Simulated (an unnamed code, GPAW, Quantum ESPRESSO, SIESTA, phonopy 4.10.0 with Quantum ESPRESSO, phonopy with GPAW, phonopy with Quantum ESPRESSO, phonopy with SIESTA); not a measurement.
# LiMg: vibrational entropy S against temperature, fitted and tested on a withheld row

System: LiMg, 1 Li and 1 Mg in the cell, space group Pm-3m. Cell as run: a = 3.360, b = 3.360, c = 3.360 Å, angles 90.0, 90.0, 90.0°, 2 atoms.

Method: DFT LDA, scalar-relativistic, plane waves, JTH PAW pseudopotentials (phonopy 4.10.0 with Quantum ESPRESSO 7.5). Settings shared by all rows: X LDA, P JTH PAW, cutoff 50 Ry, smearing width 0.00735 Ry, 5×5×5 k-mesh, own relaxed cell on, 2×2×2 supercell, displacement 0.01 Å, n displaced cells 2. These are harmonic frequencies at zero temperature: anharmonic shifts and linewidths and thermal expansion are left out. The runs are without spin polarisation, although the cell has an odd electron count or an open d or f shell, so a magnetic state was not tested. The q mesh stands for a supercell only 6.7 Å across, so branches between the solved wavevectors are rough. The structure comes from a database and need not be the phase that is stable at ambient conditions.

Harmonic thermodynamic functions per atom, summed by phonopy over a mesh off the zone centre; melting is ignored.

The table, with one value held back:

| temperature (K) | vibrational entropy S (J/mol-atom/K) |
| --- | --- |
| 0 | 0.00 |
| 50 | 1.57 |
| 100 | 6.90 |
| 200 | 17.99 |
| 300 | 26.55 |
| 400 | 33.14 |
| 500 | 38.43 |
| 600 | 42.82 |
| 700 | ? |
| 800 | 49.84 |
| 900 | 52.74 |
| 1000 | 55.34 |

**Question.** Fit the rows given and predict the vibrational entropy S at temperature = 700 K.

**Law.** At high temperature the harmonic entropy is S = 3R [ln(T/θ₀) + 1] + b/T², with kθ₀ the geometric mean of ħω, so S − 3R ln T is a straight line in 1/T² (3R = 24.943 J/(mol K), T in K). Only rows from 300 K up are used. In symbols, S − 3R ln T = c0 + c1 (10⁴/T²), with vibrational entropy S in J/mol-atom/K.

**Fit.** Least squares on 7 rows: the means are 0.0399084 for 10⁴/T² and -116.593 for S − 3R ln T; the sums about the means are Sxx = 0.00797109 and Sxy = 0.0981529. So c1 = Sxy/Sxx = 12.3136 and c0 = -116.593 − c1 × 0.0399084 = -117.084.

| temperature (K) | 10⁴/T² | S − 3R ln T | computed | fit | computed − fit |
| --- | --- | --- | --- | --- | --- |
| 300 | 0.11111 | -115.7217 | 26.55 | 26.556 | -0.006 |
| 400 | 0.0625 | -116.3075 | 33.14 | 33.133 | 0.007 |
| 500 | 0.04 | -116.5835 | 38.43 | 38.422 | 0.008 |
| 600 | 0.027778 | -116.7412 | 42.82 | 42.819 | 0.001 |
| 800 | 0.015625 | -116.8969 | 49.84 | 49.845 | -0.005 |
| 900 | 0.012346 | -116.9349 | 52.74 | 52.743 | -0.003 |
| 1000 | 0.01 | -116.9629 | 55.34 | 55.342 | -0.002 |

The intercept is 3R (1 − ln θ₀), so θ₀ = exp(1 − c0/3R) = 297 K, or 206 cm⁻¹.

**Prediction.** At temperature = 700 K, 10⁴/T² = 0.020408, the fit gives S − 3R ln T = -116.8327, so the law predicts 46.574 J/mol-atom/K. The computed value is 46.57 J/mol-atom/K, within one unit of its last digit of the prediction. The row lies between fitted rows, so this is an interpolation.

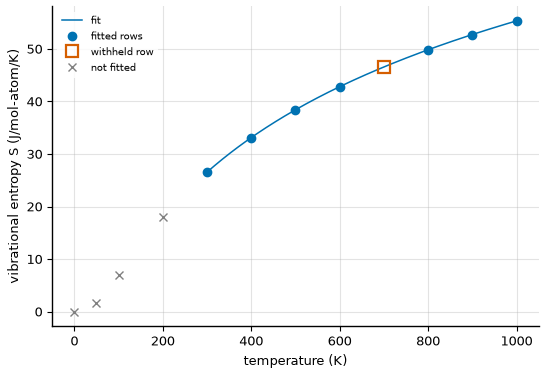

The rows, the fitted law and the withheld row.

Measured cost: 2.4 min on 4 threads of Arm Neoverse V2, shared host (Quantum ESPRESSO, forces on displaced supercells, LDA, LiMg, 2 atoms in the unit cell, k-mesh 5×5×5, supercell 2×2×2).

[Hosts, paths, dates, database ids (printed as entryN), source tags and the programs' standing remarks are cut or masked in the printed files.]
